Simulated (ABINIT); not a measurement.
# BN: dielectric calculation (part 1 of 3)

The run: dielectric calculation of BN (P6₃/mmc, 4 atoms in the cell). Method and program: Kohn-Sham DFT of a periodic cell, PBE, PseudoDojo NC SR PBE v0.4.1 standard, no spin polarisation (ABINIT 10.8.3).

The structure derives from an entry of the Crystallography Open Database.

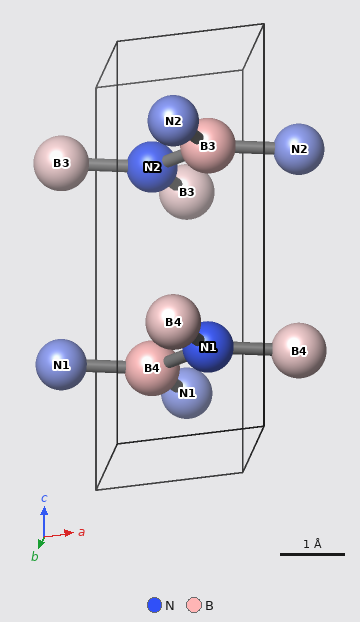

**Figure 1.** The structure as given in the input (ball-and-stick view of the cell of the calculation, seen at an oblique angle; neighbours outside the cell are drawn fainter; atoms are numbered from 1 in the order of the input). An atom can appear more than once, as a periodic image. Near neighbours in the periodic cell (some may lie outside the picture): N has 3 B at 1.44 Å; B has 3 N at 1.44 Å.

## The input
```
ndtset 3

pp_dirpath "./"
pseudos "N.upf, B.upf"

acell 2.49824 2.49824 6.6357 Angstrom
rprim
     1.0000000000     0.0000000000     0.0000000000
    -0.5000000000     0.8660254038     0.0000000000
     0.0000000000     0.0000000000     1.0000000000
ntypat 2
znucl 7 5
natom 4
typat 1 1 2 2
xred
            2/3            1/3            1/4
            1/3            2/3            3/4
            2/3            1/3            3/4
            1/3            2/3            1/4

ecut 952.398519 eV

ngkpt 8 8 4
nshiftk 1
shiftk 0.0 0.0 0.5

ixc 11

nband 8
occopt 1

nstep 80
diemac 6.0

prteig 0
prtebands 0
prtwf 0
prtden 0
prtpot 0

kptopt1 1
tolvrs1 1.0e-15
prtwf1 1

iscf2 -3
rfelfd2 2
rfdir2 1 1 1
getwfk2 1
kptopt2 2
nqpt2 1
qpt2 0.0 0.0 0.0
tolwfr2 1.0e-18
prtwf2 1

rfelfd3 3
rfdir3 1 1 1
getwfk3 1
getddk3 2
kptopt3 2
nqpt3 1
qpt3 0.0 0.0 0.0
tolvrs3 1.0e-8
```

## File mrgddb.in
```
merged_DDB
BN
2
runo_DS1_DDB
runo_DS3_DDB
```

## File anaddb.abi
```
ddb_filepath "merged_DDB"
output_file "anaddb.abo"
outdata_prefix "ana"
asr 2
chneut 1
dipdip 1
dieflag 2
enunit 0
```

Command:
```bash
mpirun --bind-to none -np 4 abinit run.abi > log 2>&1
mrgddb < mrgddb.in > mrgddb.log 2>&1
anaddb anaddb.abi > anaddb.log 2>&1
```

## Output
```
.Version 10.8.3 of ABINIT
 DATASET    1 : space group P6_3/m m c (#194); Bravais hP (primitive hexag.)
================================================================================
 Values of the parameters that define the memory need for DATASET  1.
     intxc =       0    ionmov =       0      iscf =       7    lmnmax =       4
     lnmax =       4     mgfft =      72  mpssoang =       2    mqgrid =    3340
     natom =       4  nloc_mem =       1    nspden =       1   nspinor =       1
    nsppol =       1      nsym =      24    n1xccc =    2501    ntypat =       2
    occopt =       1   xclevel =       2
       mpw =        2404          nfft =       52488          nkpt =          20
================================================================================
================================================================================

 DATASET    2 : space group P6_3/m m c (#194); Bravais hP (primitive hexag.)
================================================================================
 Values of the parameters that define the memory need for DATASET  2 (RF).
     intxc =       0      iscf =      -3    lmnmax =       4     lnmax =       4
     mgfft =      72  mpssoang =       2    mqgrid =    3340     natom =       4
  nloc_mem =       1    nspden =       1   nspinor =       1    nsppol =       1
      nsym =      24    n1xccc =    2501    ntypat =       2    occopt =       1
   xclevel =       2
      nfft =       52488          nkpt =         128
================================================================================
================================================================================

 DATASET    3 : space group P6_3/m m c (#194); Bravais hP (primitive hexag.)
================================================================================
 Values of the parameters that define the memory need for DATASET  3 (RF).
     intxc =       0      iscf =       7    lmnmax =       4     lnmax =       4
     mgfft =      72  mpssoang =       2    mqgrid =    3340     natom =       4
  nloc_mem =       1    nspden =       1   nspinor =       1    nsppol =       1
      nsym =      24    n1xccc =    2501    ntypat =       2    occopt =       1
   xclevel =       2
      nfft =       52488          nkpt =         128
================================================================================
================================================================================

--------------------------------------------------------------------------------
------------- Echo of variables that govern the present computation ------------
--------------------------------------------------------------------------------
 -outvars: echo values of preprocessed input variables --------
            acell      4.7209893968E+00  4.7209893968E+00  1.2539655654E+01 Bohr
              amu      1.40067400E+01  1.08110000E+01
           diemac      6.00000000E+00
             ecut      3.50000000E+01 Hartree
           getddk1          0
           getddk2          0
           getddk3          2
           getwfk1          0
           getwfk2          1
           getwfk3          1
             iscf1          7
             iscf2         -3
             iscf3          7
              ixc          11
           jdtset        1    2    3
                       outvar_i_n : Printing only first  50 k-points.
           kptopt1          1
           kptopt2          2
           kptopt3          2
         kptrlatt        8    0    0      0    8    0      0    0    4
          kptrlen      3.77679152E+01
            natom           4
            nband1          8
            nband2          8
            nband3          8
           ndtset           3
            ngfft          27      27      72
             nkpt1         20
             nkpt2        128
             nkpt3        128
             nqpt1          0
             nqpt2          1
             nqpt3          1
            nstep          80
             nsym          24
           ntypat           2
        optdriver1          0
        optdriver2          1
        optdriver3          1
           prtden           0
        prtebands           0
           prteig           0
            prtwf1          1
            prtwf2          1
            prtwf3          0
           rfelfd1          0
           rfelfd2          2
           rfelfd3          3
            rprim      1.0000000000E+00  0.0000000000E+00  0.0000000000E+00
                      -5.0000000000E-01  8.6602540380E-01  0.0000000000E+00
                       0.0000000000E+00  0.0000000000E+00  1.0000000000E+00
           shiftk      0.00000000E+00  0.00000000E+00  5.00000000E-01
          spgroup         194
           tolvrs1     1.00000000E-15
           tolvrs2     0.00000000E+00
           tolvrs3     1.00000000E-08
           tolwfr1     0.00000000E+00
           tolwfr2     1.00000000E-18
           tolwfr3     0.00000000E+00
            typat      1  1  2  2
                       outvars : Printing only first  50 k-points.
           xangst      1.2491200000E+00  7.2117976826E-01  1.6589250000E+00
                       5.0094984699E-17  1.4423595365E+00  4.9767750000E+00
                       1.2491200000E+00  7.2117976826E-01  4.9767750000E+00
                       5.0094984699E-17  1.4423595365E+00  1.6589250000E+00
            xcart      2.3604946984E+00  1.3628322496E+00  3.1349139134E+00
                       9.4665801362E-17  2.7256644991E+00  9.4047417403E+00
                       2.3604946984E+00  1.3628322496E+00  9.4047417403E+00
                       9.4665801362E-17  2.7256644991E+00  3.1349139134E+00
             xred      6.6666666667E-01  3.3333333333E-01  2.5000000000E-01
                       3.3333333333E-01  6.6666666667E-01  7.5000000000E-01
                       6.6666666667E-01  3.3333333333E-01  7.5000000000E-01
                       3.3333333333E-01  6.6666666667E-01  2.5000000000E-01
            znucl        7.00000    5.00000

================================================================================

 chkinp: Checking input parameters for consistency, jdtset=   1.

 chkinp: Checking input parameters for consistency, jdtset=   2.

 chkinp: Checking input parameters for consistency, jdtset=   3.

================================================================================
== DATASET  1 ==================================================================

--- !DatasetInfo
iteration_state: {dtset: 1, }
dimensions: {natom: 4, nkpt: 20, mband: 8, nsppol: 1, nspinor: 1, nspden: 1, mpw: 2404, }
cutoff_energies: {ecut:  35.0, pawecutdg:  -1.0, }
electrons: {nelect:   1.60000000E+01, charge:   0.00000000E+00, occopt:   1.00000000E+00, tsmear:   1.00000000E-02, }
meta: {optdriver: 0, ionmov: 0, optcell: 0, iscf: 7, paral_kgb: 0, }
...

 Exchange-correlation functional for the present dataset will be:
  GGA: Perdew-Burke-Ernzerhof functional - ixc=11
  J.P.Perdew, K.Burke, M.Ernzerhof, PRL 77, 3865 (1996)

 Real(R)+Recip(G) space primitive vectors, cartesian coordinates (Bohr,Bohr^-1):
 R(1)=  4.7209894  0.0000000  0.0000000  G(1)=  0.2118200  0.1222943  0.0000000
 R(2)= -2.3604947  4.0884967  0.0000000  G(2)=  0.0000000  0.2445887  0.0000000
 R(3)=  0.0000000  0.0000000 12.5396557  G(3)=  0.0000000  0.0000000  0.0797470
 Unit cell volume ucvol=  2.4203730E+02 bohr^3
 Angles (23,13,12)=  9.00000000E+01  9.00000000E+01  1.20000000E+02 degrees

 getcut: wavevector=  0.0000  0.0000  0.0000  ngfft=  27  27  72
         ecut(hartree)=     35.000   => boxcut(ratio)=   2.06999

--- Pseudopotential description ------------------------------------------------
- pspini: atom type   1  psp file is ./N.upf
   7.00000   5.00000  171031                  znucl, zion, pspdat
12 -101130 1 -1 1058                          pspcod,pspxc,lmax,lloc,mmax
     nproj     2     2

- pspini: atom type   2  psp file is ./B.upf
   5.00000   3.00000  171031                  znucl, zion, pspdat
12 -101130 1 -1 1534                          pspcod,pspxc,lmax,lloc,mmax
     nproj     2     2

   2.75143196E+02                                ecore*ucvol(ha*bohr**3)
--------------------------------------------------------------------------------

================================================================================

--- !BeginCycle
iteration_state: {dtset: 1, }
solver: {iscf: 7, nstep: 80, nline: 4, wfoptalg: 0, }
tolerances: {tolvrs: 1.00E-15, }
...

     iter   Etot(hartree)      deltaE(h)  residm     vres2
 ETOT  1  -26.633111346152    -2.663E+01 5.714E-01 4.969E+02
 ETOT  2  -26.761883095849    -1.288E-01 1.883E-03 1.291E+02
 ETOT  3  -26.808633303196    -4.675E-02 7.436E-04 1.738E+01
 ETOT  4  -26.814143638626    -5.510E-03 5.011E-05 8.273E-02
 ETOT  5  -26.814155414520    -1.178E-05 2.194E-06 3.805E-03
 ETOT  6  -26.814155841390    -4.269E-07 2.527E-08 3.505E-04
 ETOT  7  -26.814155953611    -1.122E-07 9.994E-10 4.058E-06
 ETOT  8  -26.814155955071    -1.460E-09 4.719E-11 2.614E-08
 ETOT  9  -26.814155955079    -7.773E-12 1.763E-12 7.713E-10
 ETOT 10  -26.814155955080    -7.390E-13 1.421E-13 1.126E-11
 ETOT 11  -26.814155955079     4.796E-13 3.730E-15 6.181E-13
 ETOT 12  -26.814155955080    -4.441E-13 2.695E-16 4.304E-15
 ETOT 13  -26.814155955080    -2.416E-13 8.722E-18 2.734E-17

 At SCF step   13       vres2   =  2.73E-17 < tolvrs=  1.00E-15 =>converged.

 Cartesian components of stress tensor (hartree/bohr^3)
  sigma(1 1)= -1.59872006E-04  sigma(3 2)=  0.00000000E+00
  sigma(2 2)= -1.59872006E-04  sigma(3 1)=  0.00000000E+00
  sigma(3 3)= -7.22241119E-05  sigma(2 1)=  0.00000000E+00

--- !ResultsGS
iteration_state: {dtset: 1, }
comment   : Summary of ground state results
lattice_vectors:
- [  4.7209894,   0.0000000,   0.0000000, ]
- [ -2.3604947,   4.0884967,   0.0000000, ]
- [  0.0000000,   0.0000000,  12.5396557, ]
lattice_lengths: [   4.72099,    4.72099,   12.53966, ]
lattice_angles: [ 90.000,  90.000, 120.000, ] # degrees, (23, 13, 12)
lattice_volume:   2.4203730E+02
convergence: {deltae: -2.416E-13, res2:  2.734E-17, residm:  8.722E-18, diffor: null, }
etotal    :  -2.68141560E+01
entropy   :   0.00000000E+00
fermie    :   1.04708793E-01
cartesian_stress_tensor: # hartree/bohr^3
- [ -1.59872006E-04,   0.00000000E+00,   0.00000000E+00, ]
- [  0.00000000E+00,  -1.59872006E-04,   0.00000000E+00, ]
- [  0.00000000E+00,   0.00000000E+00,  -7.22241119E-05, ]
pressure_GPa:   3.8440E+00
xred      :
- [  6.6667E-01,   3.3333E-01,   2.5000E-01,  N]
- [  3.3333E-01,   6.6667E-01,   7.5000E-01,  N]
- [  6.6667E-01,   3.3333E-01,   7.5000E-01,  B]
- [  3.3333E-01,   6.6667E-01,   2.5000E-01,  B]
cartesian_forces: # hartree/bohr
- [  2.56660257E-28,   1.48182868E-28,  -0.00000000E+00, ]
- [ -1.99624644E-28,  -1.15253342E-28,  -0.00000000E+00, ]
- [ -8.55534189E-29,   8.23238157E-29,  -0.00000000E+00, ]
- [  2.85178063E-29,  -1.15253342E-28,  -0.00000000E+00, ]
force_length_stats: {min:   1.18729096E-28, max:   2.96365737E-28, mean:   1.91082653E-28, }
...

 Integrated electronic density in atomic spheres:
 ------------------------------------------------
 Atom  Sphere_radius  Integrated_density
    1        2.00000          5.78722897
    2        2.00000          5.78722897
    3        2.00000          3.54113412
    4        2.00000          3.54113412
================================================================================

 ----iterations are completed or convergence reached----

 Mean square residual over all n,k,spin=   87.878E-21; max=  87.217E-19
 reduced coordinates (array xred) for    4 atoms
       0.666666666667      0.333333333333      0.250000000000
       0.333333333333      0.666666666667      0.750000000000
       0.666666666667      0.333333333333      0.750000000000
       0.333333333333      0.666666666667      0.250000000000
 rms dE/dt=  5.1560E-28; max dE/dt=  1.0771E-27; dE/dt below (all hartree)
    1      -0.000000000000      0.000000000000      0.000000000000
    2       0.000000000000      0.000000000000      0.000000000000
    3       0.000000000000     -0.000000000000      0.000000000000
    4       0.000000000000      0.000000000000      0.000000000000

 cartesian coordinates (angstrom) at end:
    1      1.24912000000000     0.72117976826310     1.65892500000000
    2      0.00000000000000     1.44235953652621     4.97677500000000
    3      1.24912000000000     0.72117976826310     4.97677500000000
    4      0.00000000000000     1.44235953652621     1.65892500000000

 cartesian forces (hartree/bohr) at end:
    1      0.00000000000000     0.00000000000000    -0.00000000000000
    2     -0.00000000000000    -0.00000000000000    -0.00000000000000
    3     -0.00000000000000     0.00000000000000    -0.00000000000000
    4      0.00000000000000    -0.00000000000000    -0.00000000000000
 frms,max,avg= 1.1872910E-28 2.5666026E-28   0.000E+00  0.000E+00  0.000E+00 h/b

 cartesian forces (eV/Angstrom) at end:
    1      0.00000000000000     0.00000000000000    -0.00000000000000
    2     -0.00000000000000    -0.00000000000000    -0.00000000000000
    3     -0.00000000000000     0.00000000000000    -0.00000000000000
    4      0.00000000000000    -0.00000000000000    -0.00000000000000
 frms,max,avg= 6.1052956E-27 1.3198001E-26   0.000E+00  0.000E+00  0.000E+00 e/A
 length scales=  4.720989396788  4.720989396788 12.539655653686 bohr
              =  2.498240000000  2.498240000000  6.635700000000 angstroms
 Fermi (or HOMO) energy (hartree) =   0.10471   Average Vxc (hartree)=  -0.37280
 Eigenvalues (hartree) for nkpt=  20  k points:
 kpt#   1, nband=  8, wtk=  0.00781, kpt=  0.0000  0.0000  0.1250 (reduced coord)
  -0.55002   -0.53999   -0.12246   -0.05071    0.05560    0.05560    0.05685    0.05685
 prteigrs : prtvol=0 or 1, do not print more k-points.

--- !EnergyTerms
iteration_state     : {dtset: 1, }
comment             : Components of total free energy in Hartree
kinetic             :  1.87673732933489E+01
hartree             :  8.20725579264877E+00
xc                  : -8.68347589566155E+00
Ewald energy        : -1.83721330618461E+01
psp_core            :  1.13678015780769E+00
local_psp           : -2.57250159006737E+01
non_local_psp       : -2.14494034070378E+00
total_energy        : -2.68141559550797E+01
total_energy_eV     : -7.29650354553647E+02
band_energy         : -2.52149515002794E+00
...

 Cartesian components of stress tensor (hartree/bohr^3)
  sigma(1 1)= -1.59872006E-04  sigma(3 2)=  0.00000000E+00
  sigma(2 2)= -1.59872006E-04  sigma(3 1)=  0.00000000E+00
  sigma(3 3)= -7.22241119E-05  sigma(2 1)=  0.00000000E+00

-Cartesian components of stress tensor (GPa)         [Pressure=  3.8440E+00 GPa]
- sigma(1 1)= -4.70359680E+00  sigma(3 2)=  0.00000000E+00
- sigma(2 2)= -4.70359680E+00  sigma(3 1)=  0.00000000E+00
- sigma(3 3)= -2.12490673E+00  sigma(2 1)=  0.00000000E+00

================================================================================
== DATASET  2 ==================================================================

--- !DatasetInfo
iteration_state: {dtset: 2, }
dimensions: {natom: 4, nkpt: 128, mband: 8, nsppol: 1, nspinor: 1, nspden: 1, mpw: 2404, }
cutoff_energies: {ecut:  35.0, pawecutdg:  -1.0, }
electrons: {nelect:   1.60000000E+01, charge:   0.00000000E+00, occopt:   1.00000000E+00, tsmear:   1.00000000E-02, }
meta: {optdriver: 1, rfelfd: 2, }
...

 mkfilename : getwfk/=0, take file _WFK from output of DATASET   1.

 Exchange-correlation functional for the present dataset will be:
  GGA: Perdew-Burke-Ernzerhof functional - ixc=11
  J.P.Perdew, K.Burke, M.Ernzerhof, PRL 77, 3865 (1996)

 Real(R)+Recip(G) space primitive vectors, cartesian coordinates (Bohr,Bohr^-1):
 R(1)=  4.7209894  0.0000000  0.0000000  G(1)=  0.2118200  0.1222943  0.0000000
 R(2)= -2.3604947  4.0884967  0.0000000  G(2)=  0.0000000  0.2445887  0.0000000
 R(3)=  0.0000000  0.0000000 12.5396557  G(3)=  0.0000000  0.0000000  0.0797470
 Unit cell volume ucvol=  2.4203730E+02 bohr^3
 Angles (23,13,12)=  9.00000000E+01  9.00000000E+01  1.20000000E+02 degrees
 setup1 : take into account q-point for computing boxcut.

 getcut: wavevector=  0.0000  0.0000  0.0000  ngfft=  27  27  72
         ecut(hartree)=     35.000   => boxcut(ratio)=   2.06999
--------------------------------------------------------------------------------

 ==>  initialize data related to q vector <==

 The list of irreducible perturbations for this q vector is:
    1)    idir= 1    ipert=   5
    2)    idir= 2    ipert=   5
    3)    idir= 3    ipert=   5

================================================================================
```
